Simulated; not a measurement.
The system is Ac2O3, space group P-3m1.

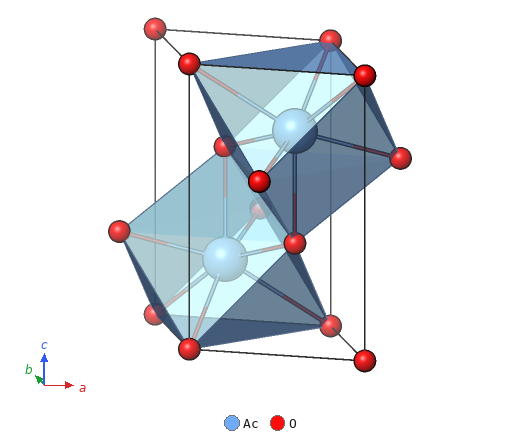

The structure (actinium blue, oxygen red). Bonds to atoms that aren't drawn are left out. Some periodic images of atoms are drawn too.

```yaml
crystal:
  lattice:
    - [4.09774, 0.00000, 0.00000]
    - [-2.04887, 3.54875, 0.00000]
    - [0.00000, 0.00000, 6.40171]
  atoms:
    - { symbol: Ac, position: [0.33333, 0.66667, 0.24811] }
    - { symbol: Ac, position: [0.66667, 0.33333, 0.75189] }
    - { symbol: O, position: [0.00000, 0.00000, 0.00000] }
    - { symbol: O, position: [0.33333, 0.66667, 0.64231] }
    - { symbol: O, position: [0.66667, 0.33333, 0.35769] }
```

Method: DFT PBEsol, scalar-relativistic, plane waves, PAW. Run with cutoff 590 eV, 6×6×4 k-mesh, Gaussian occupations, smearing width 0.01 eV, band mesh 12×12×6, PAW set dft+soft 2, V/V0 1.025. Semilocal functionals usually give gaps that are too small, and light masses that are too light along with them. Spin–orbit coupling is left out, which can shift and split bands of the heavier elements.

The database entry behind the starting cell is an old determination (1949), so it need not match the best structure at ambient conditions.

Q: Give the electronic bands at this level of theory.

The 60 valence electrons fill 30 bands exactly, which allows a gap. On this path the gap is indirect, 3.31 eV, with the valence top between H and A and the conduction bottom at Γ. The least direct gap is 3.55 eV.

The electronic bands at the labelled points (eV, zero at the Fermi level of the run; v1 is the highest filled band, c1 the lowest empty one):

| point | v4 | v3 | v2 | v1 | c1 | c2 | c3 | c4 |
| --- | --- | --- | --- | --- | --- | --- | --- | --- |
| Γ | -3.48 | -2.10 | -2.10 | -1.88 | 1.67 | 3.43 | 3.43 | 3.53 |
| M | -2.29 | -2.22 | -1.98 | -1.95 | 2.12 | 3.81 | 3.95 | 4.73 |
| K | -2.42 | -2.41 | -2.41 | -1.68 | 2.17 | 3.48 | 3.48 | 5.09 |
| Γ | -3.48 | -2.10 | -2.10 | -1.88 | 1.67 | 3.43 | 3.43 | 3.53 |
| A | -2.95 | -2.62 | -1.98 | -1.98 | 3.14 | 3.72 | 3.79 | 3.79 |
| L | -2.57 | -2.28 | -1.96 | -1.67 | 3.06 | 3.12 | 4.90 | 5.04 |
| H | -2.00 | -1.90 | -1.90 | -1.88 | 2.64 | 3.72 | 4.15 | 4.15 |
| A | -2.95 | -2.62 | -1.98 | -1.98 | 3.14 | 3.72 | 3.79 | 3.79 |
| jump to L | -2.57 | -2.28 | -1.96 | -1.67 | 3.06 | 3.12 | 4.90 | 5.04 |
| M | -2.29 | -2.22 | -1.98 | -1.95 | 2.12 | 3.81 | 3.95 | 4.73 |
| jump to H | -2.00 | -1.90 | -1.90 | -1.88 | 2.64 | 3.72 | 4.15 | 4.15 |
| K | -2.42 | -2.41 | -2.41 | -1.68 | 2.17 | 3.48 | 3.48 | 5.09 |

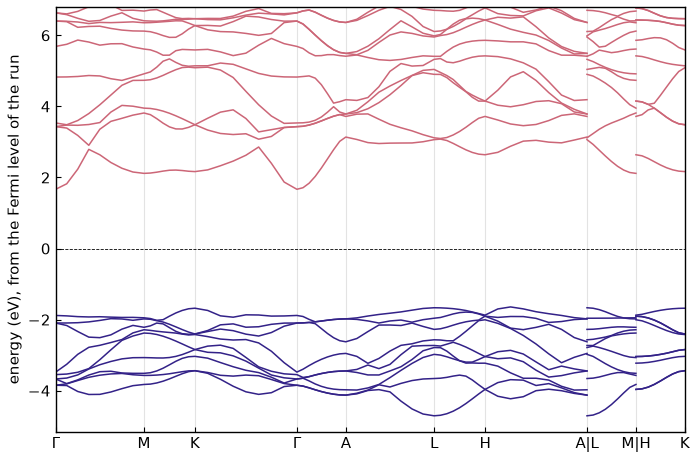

Electronic bands along the path; lines of filled and empty bands in two colours.

Wall times in the study that this comes from, which may hold more runs than are used here (PBEsol, Ac2O3, 5 atoms, k-mesh 6×6×4, cutoff 590 eV), all on 4 threads of Arm Neoverse V1, shared host:

| run | dense mesh | runs | wall time |
| --- | --- | --- | --- |
| SCF | – | 1 | 3.1 s |
| relaxation of atoms | – | 1 | 17 s |
| SCF, dense-mesh levels and bands, from a saved state | 12×12×6 | 5 | 12 to 13 s each |
| SCF and states at listed k-points, from a saved state | – | 14 | 3.6 to 24 s each |
| cell relaxation | – | 4 | 19 to 23 s each |

Each time is that of one step. Some steps read the files of earlier runs, which need not all be listed here.

[Launcher and loader lines and one remark on files are left out of these logs.]

[Logs are printed without paths, hosts, clocks, repeated set-up lines and the standing remarks that a program may print on its own settings, such as how far it seeks lower states.]

[Hosts, paths, dates, database ids (printed as entryN), source tags and the programs' standing remarks are cut or masked in the printed files.]
